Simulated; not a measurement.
# Run report: H2, geometry relaxation

The run: geometry relaxation of H2. Method and program: RKS PBE0-D4/def2-TZVP.

Figures and captions count atoms from 1; the log counts them from 0 in places.

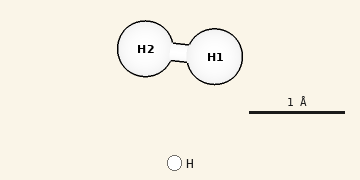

*The starting structure (ball-and-stick view, seen at a tilt; atoms are numbered from 1 in the order of the input).*

Bond lengths as drawn: H–H 0.75 Å.

## Input
```yaml
crystal:
  periodic: [false, false, false]
  atoms:
    - {symbol: H, position_ang: [1.159332, -0.159574, -1.383827]}
    - {symbol: H, position_ang: [1.277908, -0.889977, -1.280993]}
basis:
  gaussian: {orbitals: def2-TZVP}
hamiltonian: {xc: pbe0, dispersion: d4}
relax: {f_tol: 0.005, max_steps: 200}
```

Hardware: 2 threads of Intel Xeon, 54 GiB of memory available, shared host.

Launched with:
```bash
dft run in.yaml --threads 2 --pin off --events-out ev --progress --plain --max-ram 4352MiB
```

## Output
```
Functional definition: PBE0
  name "PBE0"
  cite "Adamo & Barone, J. Chem. Phys. 110, 6158 (1999) doi:10.1063/1.478522"
  cite "Perdew, Burke & Ernzerhof, Phys. Rev. Lett. 77, 3865 (1996) doi:10.1103/PhysRevLett.77.3865"
  parent pbe
  parameter a = 0.25
  parameter kappa = 0.804
  parameter beta = 0.06672455060314922
  exchange = (1 - a)*pbe_x(kappa = kappa, mu = beta*pi^2/3) + a*exact_x
  correlation = pbe_c(beta = beta)
88 factors; their error is unknown
mean field evaluation 1: about -31.7045 eV, gradient 5.0e0 eV
mean field evaluation 2: about -31.7888 eV, gradient 7.3e-1 eV
mean field evaluation 4: about -31.7886 eV, gradient 6.0e-2 eV
mean field evaluation 8: about -31.7886 eV, gradient 1.7e-5 eV
mean field -31.78863583 eV, -1.1682108196 hartree, gradient 1.7e-5 eV, S^2 0.000000; 0 other end points of the search recorded, 0 dependent functions left out
the calculation of the forces begins
reference -31.78865170 eV, -1.1682114028 hartree; 1, 1 occupied and 11, 11 virtual orbitals, 88 factors
relax step   1: F+E_penalty+E_count = -31.79024269 eV  Δ(F+E_penalty+E_count) = +0.000e0 eV  max|allowed force component| = 3.379e-2 eV/Å  Δτ_max = 0.0000 Å  (15 SCF iters, accepted)
these checks for a lower state are left out or cut short: starts, cluster_reference, orbital_swaps, neighbouring_geometries, increment
88 factors; their error is unknown
mean field -31.78865274 eV, -1.1682114411 hartree, gradient 6.8e-5 eV, S^2 0.000000; 0 other end points of the search recorded, 0 dependent functions left out
the calculation of the forces begins
reference -31.78866860 eV, -1.1682120241 hartree; 1, 1 occupied and 11, 11 virtual orbitals, 88 factors
relax step   2: F+E_penalty+E_count = -31.79025929 eV  Δ(F+E_penalty+E_count) = -1.660e-5 eV  max|allowed force component| = 8.374e-4 eV/Å  Δτ_max = 0.0005 Å  (12 SCF iters, accepted)
88 factors; their error is unknown
mean field evaluation 16: about -31.7887 eV, gradient 6.8e-5 eV
mean field -31.78865274 eV, -1.1682114411 hartree, gradient 6.8e-5 eV, S^2 0.000000; 1 other end points of the search recorded, 0 dependent functions left out
the calculation of the forces begins
reference -31.78866860 eV, -1.1682120241 hartree; 1, 1 occupied and 11, 11 virtual orbitals, 88 factors
Total energy: -31.79027515 eV, -1.1682710636 hartree
Atom 0 at     1.159406    -0.160032    -1.383763 Å, force     0.000136    -0.000837     0.000118 eV/Å
Atom 1 at     1.277834    -0.889519    -1.281057 Å, force    -0.000136     0.000837    -0.000118 eV/Å
Dipole moment:    -0.000000    -0.000000     0.000000 e Å
```

## Trajectory as extended XYZ (Å, eV, eV/Å), 2 frames, from step=1 to step=2
```
2
Properties=species:S:1:pos:R:3:forces:R:3 step=1 energy=-31.79024
H     1.1593   -0.1596   -1.3838    0.0055  -0.0338   0.0048
H     1.2779   -0.8900   -1.2810   -0.0055   0.0338  -0.0048
2
Properties=species:S:1:pos:R:3:forces:R:3 step=2 energy=-31.79026
H     1.1594   -0.1600   -1.3838    0.0001  -0.0008   0.0001
H     1.2778   -0.8895   -1.2811   -0.0001   0.0008  -0.0001
```

## Summary

| quantity | value |
| --- | --- |
| outcome | converged |
| total energy | −31.7903 eV |
| mean-field energy | −31.7887 eV |
| dispersion energy | −0.0016 eV |
| SCF solution under orbital rotations | stable |
| largest force (length of the vector) at the end | 0.001 eV/Å |
| dipole moment | 0.00 D |
| peak memory | 0.33 GiB |

Timing: the PBE0-D4/def2-TZVP relaxation behind this (2 atoms in its input) needed 0.1 s of wall time on 2 threads of Intel Xeon 6975P-C. The machine was shared, and the program was a development build.
